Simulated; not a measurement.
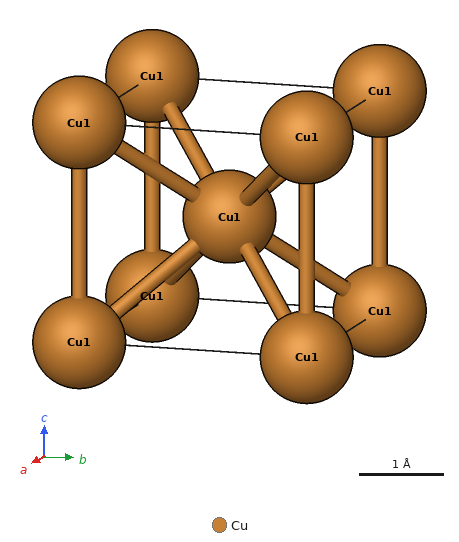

*The structure (ball-and-stick view of the cell 2 times as large as that of the calculation, set on its symmetry axes, seen slightly off an axis; atoms are numbered from 1 in the order of the input).*

Phonon calculation of Cu

System: Cu (1 atom in the cell).
Method: DFT LDA, scalar-relativistic, plane waves, PAW, no spin polarisation.

The structure derives from a Materials Project entry. It belongs to a series of runs on one base structure; here: response run with phthr1e-12. Figures and captions count atoms from 1; the log counts them from 0 in places.

### Input file
```yaml
crystal:
  lattice:
    - [-1.427834344, 1.427834344, 1.3413077449]
    - [1.427834344, -1.427834344, 1.3413077449]
    - [1.427834344, 1.427834344, -1.3413077449]
  atoms:
    - { symbol: Cu, position: [0.0, 0.0, 0.0] }
basis:
  ecutwfc: 420
kpoints:
  mp_grid: { grid: [24, 24, 24] }
hamiltonian:
  xc: lda
scf:
  occupations: { method: fermi_dirac, width: 0.15 }
  convergence: { dr2_threshold: 1.0e-12 }
output:
  eigenvalues: true
phonons:
  method: dfpt
```

Machine: 1 thread of Intel Xeon (Sapphire Rapids), 32 GiB of memory available, shared host.

Launched with:
```bash
dft run input.yaml --threads 1 --pin off --max-ram 3072MiB --backend cpu --events-out ev --progress --plain --runs-dir out
```

### Log
```
zone centre: on kpoints.mp_grid the ground state, and the responses unless they are solved on pairs of k-points, stand on 1963 of the mesh's 13824 k-points, reduced under 8 symmetry operations, with k and −k counted as one. Each operation leaves every solved displacement unchanged or reverses it
Engine: dft, x86_64-unknown-linux-gnu
Pseudopotentials: kind: paw
Pseudopotential: Cu, paw, valence charge 19, recommended cutoff 420 eV (normal), Cu.paw
Functional definition: SPW92
  exchange = slater_x
  correlation = pw_c
Crystal: 1 atoms, lattice volume = 10.938 Å³
Basis set: ecut = 420 eV, 209 PW (Γ), exchange–correlation on 36×36×36 points (8 copies of the dense FFT grid, shifted against one another)
Bands: 14, of which v1, the nominal top of the filled ones, is band 10 counted from 1 (9 counted from 0)
Symmetry: 16 space group operations
k-points: 1963 of 13824 (irreducible under 8 space group operations)
Non-local potential: Cu, projectors of the file, l = 0: 3, l = 1: 2, l = 2: 3, l = 3: 1
PAW form: soft (Blöchl's): semilocal exchange-correlation on the pseudo side does not see the compensation charge
PAW frozen core: Cu, regenerated for the run's functional, and the local potential with it (the file was generated under x = pbe(κ = 0.804, μ = 0.2195149727645171), c = pbe(β = 0.06672455060314922))
PAW one-centre angular grid: Cu, 590 points (default); XC on 64 Gauss nodes
Initial density: superposition of atomic densities (neutral atoms: chi_scale 0, normalization atom), corrected by the library's trained network
Initial wavefunctions: pseudopotential atomic-orbital guess
Functional: x = slater, c = lda
SCF iter   1: F=—  HF=-6555.699966 eV  |F-HF|=—  |Δ(HF+E_count)|=         —  Δρ=2.45e-2  dr2=2.91e-2  ethr=1.77e-3  ⟨swp⟩=5.0  Hψ=137762  notcnv=0
preconditioner: auto → none  [metal: Δε(μ)=0.032 eV  Ē_g=18.063 eV  σ=0.150 eV  W_gap=0.05  n_scr=0 (ndim 8)  ℏωp=37.2 eV  f_vac=0.000  D(μ)=0.32/eV (n_scr^D=0)]
SCF iter   2: F=—  HF=-6555.692383 eV  |F-HF|=—  |Δ(HF+E_count)|=   7.58e-3  Δρ=2.05e-3  dr2=3.51e-4  ethr=1.53e-4  ⟨swp⟩=2.8  Hψ=60177  notcnv=0  defer=109
SCF iter   3: F=—  HF=-6555.692321 eV  |F-HF|=—  |Δ(HF+E_count)|=   6.27e-5  Δρ=1.56e-3  dr2=6.94e-5  ethr=1.85e-6  ⟨swp⟩=2.1  Hψ=39598  notcnv=0  defer=109
SCF iter   4: F=—  HF=-6555.692365 eV  |F-HF|=—  |Δ(HF+E_count)|=   4.41e-5  Δρ=3.22e-5  dr2=7.97e-8  ethr=3.65e-7  ⟨swp⟩=1.0  Hψ=27541  notcnv=0  defer=109
SCF iter   5: F=—  HF=-6555.692364 eV  |F-HF|=—  |Δ(HF+E_count)|=   1.11e-6  Δρ=3.75e-6  dr2=2.56e-10  ethr=4.20e-10  ⟨swp⟩=2.1  Hψ=46648  notcnv=0  defer=109
SCF iter   6: F=—  HF=-6555.692364 eV  |F-HF|=—  |Δ(HF+E_count)|=  1.65e-10  Δρ=3.51e-7  dr2=2.34e-12  ethr=1.35e-12  ⟨swp⟩=2.0  Hψ=42291  notcnv=0  defer=109
SCF iter   7: F=—  HF=-6555.692364 eV  |F-HF|=—  |Δ(HF+E_count)|=  6.37e-12  Δρ=1.19e-7  dr2=1.84e-13  ethr=1.00e-12  ⟨swp⟩=5.3  Hψ=111091  notcnv=0
SCF iter   8: F=-6555.692364 eV  HF=-6555.692364 eV  |F-HF|=0.00e0  |Δ(HF+E_count)|=  9.09e-13  Δρ=7.04e-9  dr2=6.24e-16  ethr=1.00e-12  ⟨swp⟩=4.3  Hψ=93137  notcnv=0
SCF 1 converged in 8 iterations: F = -6555.692364 eV  dr2 = 6.24e-16
  greatest PAW one-centre occupation: 1.000 electrons in one spin orbital (limit 2), on the Cu atom at site 0 (counted from 0), in its partial waves of l = 0
```

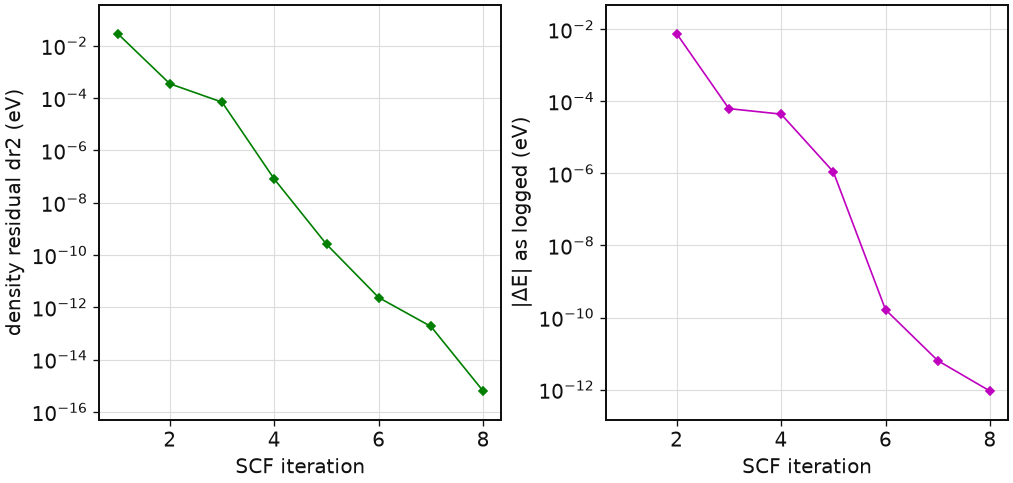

*Convergence of the self-consistent field: density residual dr2 and size of the energy change against the SCF iteration.*

The residual falls at every step.

```
DFPT response loops at Γ: preconditioner auto → Kerker (q_TF=auto, 2.991 Å⁻¹) (partly filled bands, converged f_vac=0.000); β = 1.00, the filter's whole step (`scf.mixing.beta` (0.50) is not read by the response loops under this deck's `scf.mixing.preconditioner`; to damp them name `kerker` or `kerker_dos`, under which they read `scf.mixing.beta`, and type it under 1.00, their step now; both keys bind the ground state too); Broyden in place of MSR1
SCF converged after 8 iterations
Free energy (F): -6555.692364 eV
Harris-Foulkes:  -6555.692364 eV  (|F-HF|=0.00e0)
Internal energy: -6555.669571 eV  (E = F + TS)
E sigma→0 (E₀):  -6555.680967 eV
Entropy (-TS):   -0.022793 eV (-22.793 meV/atom)
Fermi energy:    18.054626 eV
--- Per-component energies (eV) ---
  E_band       = -335.644249
  E_kinetic    = 301.526290
  E_local      = -3910.667437  (includes V_loc(G=0)·N_el)
  E_nonlocal   = 393.546775
  E_hartree    = 1723.519154
  E_xc         = -89.855636
  E_vxc        = -116.548885  (∫ρ·V_xc dr)
  E_paw        = -1592.457990  (= ΣΔE_a)
  E_vpaw       = -450.539540  (= ΣTr[D̂ρ^β])
  E_aug_tail   = 0.000241  (compensation charges beyond the density's cutoff)
  E_ewald      = -3381.730627
  E_core_change = 0.449660  (= ΣΔE_core)
  E_smearing   = -0.022793  (= −TS)
  E_closure    = -0.000000  (closes the sum)
  Σ components = -6555.692364   (vs F -6555.692364, Δ=0.00e0)
--- Band table (eV; the first three rows and the last of 1963) ---
  k-point 0: bands = ["-93.9031", "-51.6365", "-51.6303", "-51.6303", "8.0264", "14.4846", "14.7714", "14.7714", "15.6571", "15.9646", "43.2460", "43.2460", "45.0214", "47.4713"]
  k-point 1: bands = ["-93.9027", "-51.6373", "-51.6329", "-51.6302", "8.0945", "14.4866", "14.7594", "14.7992", "15.6424", "15.9624", "42.2572", "43.2512", "44.8503", "46.5804"]
  k-point 2: bands = ["-93.9016", "-51.6407", "-51.6398", "-51.6299", "8.2975", "14.4909", "14.7243", "14.8813", "15.6024", "15.9561", "40.2616", "43.1628", "44.4330", "45.6471"]
  k-point 1962: bands = ["-93.8631", "-51.7511", "-51.7511", "-51.7384", "12.9012", "12.9634", "16.4456", "16.4456", "16.5163", "25.6710", "25.6710", "28.1841", "31.7304", "32.4717"]
--- Phonons (Γ-DFPT): 2 representative perturbations + reference, on 1963 of 13824 k-points (Σ response iterations 11) ---
  k mesh reduced under 8 symmetry operations, with k and −k counted as one. Each operation leaves every solved displacement unchanged or reverses it
  ASR residual: 2.304e-4 → 0.000e0 eV/Å²; symmetrization residual: 5.421e-20 eV/Å²
  ASR residual per site (eV/Å²): 2.30e-4
  Γ frequencies (cm⁻¹): 0.00 0.00 0.00
  non-analytic LO–TO correction: not included (Born effective charges unavailable; polar crystals: no LO–TO splitting at Γ)
```

### Key numbers

| quantity | value |
| --- | --- |
| outcome | converged |
| space group (tolerance 0.01 Å) | I4/mmm (139) |
| electrons treated | 19 |
| free energy | −6555.6924 eV |
| Fermi energy | 18.055 eV |
| gap on the k-point mesh | none (metallic) |
| wall time | 68 s |
| peak memory | 1.2 GiB |

### Remarks

Results for this metal are sensitive to the k-point mesh.
